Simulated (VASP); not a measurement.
# NiPt: electron bands by spin

NiPt (space group P4/mmm, No. 123), with a = 2.689 Å and c = 3.547 Å. Calculated in VASP with the PBEsol functional (8 × 8 × 6 k-points). The cell of 2 atoms carries a moment of 1.10 μB. Zero is the Fermi level, the same for both spins.

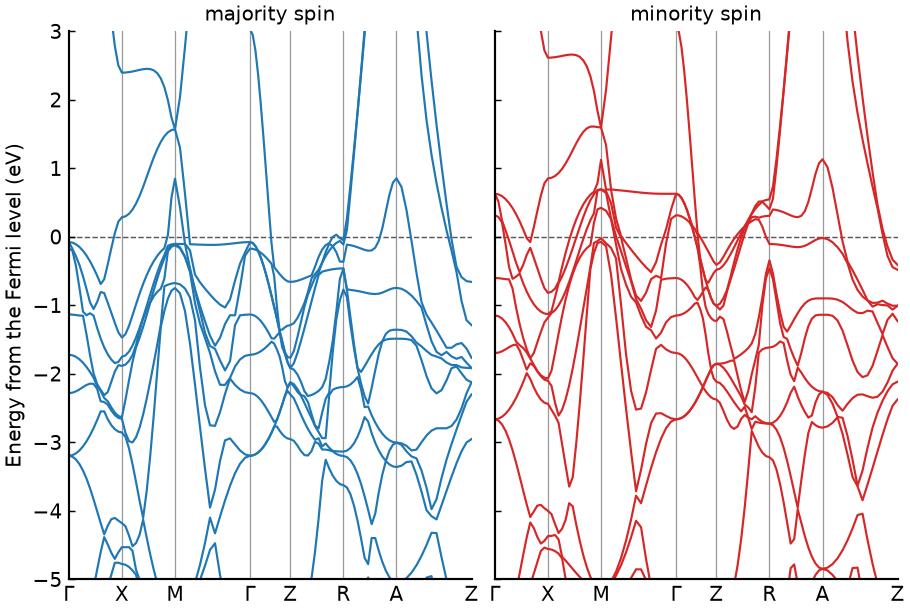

Three majority bands cross the Fermi level. Six minority bands cross the Fermi level. The bands are those of this one magnetic state; whether another order of the moments lies lower isn't tested here. Spin–orbit coupling is left out; with Pt in the crystal it would split and shift some of these bands, gaps included. The structure is taken as given: this run doesn't tell whether it is the form that the compound takes at room conditions.

The run (VASP, SCF and bands, PBEsol, spin-polarised, NiPt, 2 atoms, k-mesh 8×8×6, cutoff 400 eV) took 13 s on 4 MPI ranks of Intel Xeon 6975P-C (Granite Rapids), shared host.
